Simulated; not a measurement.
# MoTe₂: anisotropic transport of holes

MoTe₂, hexagonal, space group P6₃/mmc (No. 194), with a = 3.518 Å and c = 13.974 Å. The plot compares the c axis with directions perpendicular to it, at 300 K. Bands from the unnamed code (PBE and spin–orbit coupling, 18 × 18 × 4 k-points) were interpolated to a fine mesh. The curves assume rigid bands and one relaxation time τ for all carriers. The run uses the measured cell.

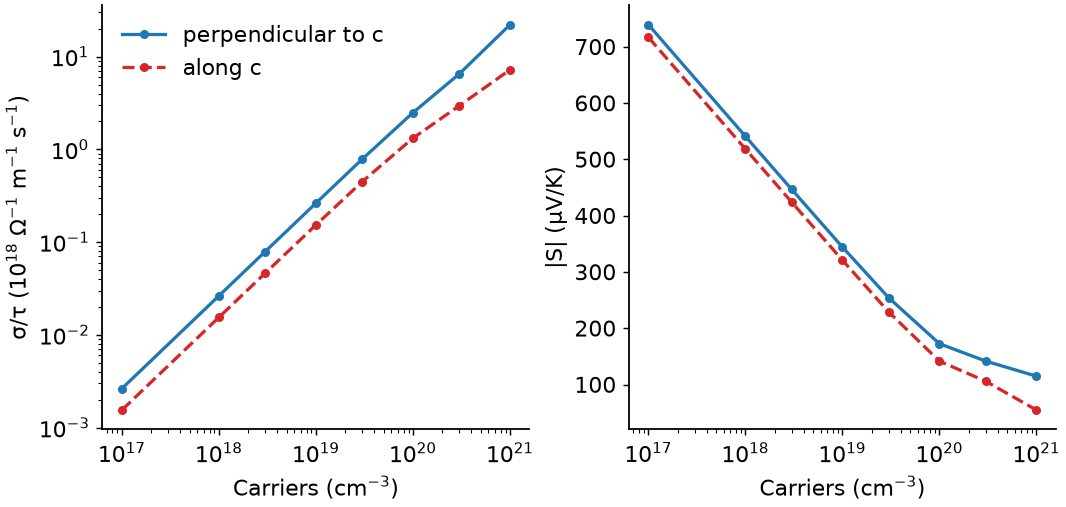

At 10²⁰ holes per cm³ σ/τ is 1.9 times as large perpendicular to c as along it, while |S| differs by 31 µV/K (173 perpendicular to c, 142 along it). The ratio is that of σ/τ; a relaxation time that depends on direction would change it.

Values given without a source come from calculations.

Measured cost of this study's runs, whether or not they are used above (unnamed code, PBE, spin-orbit, Te2Mo, 6 atoms, k-mesh 9×9×2, cutoff 420 eV), all on 4 threads of Arm Neoverse V2, shared host:

| run | dense mesh | runs | wall time |
| --- | --- | --- | --- |
| SCF | – | 1 | 28 s |
| SCF, dense-mesh levels and bands, from a saved state | 18×18×4 | 1 | 4.4 min |
| SCF and states at listed k-points, from a saved state | – | 3 | 53 s to 6.1 min each |
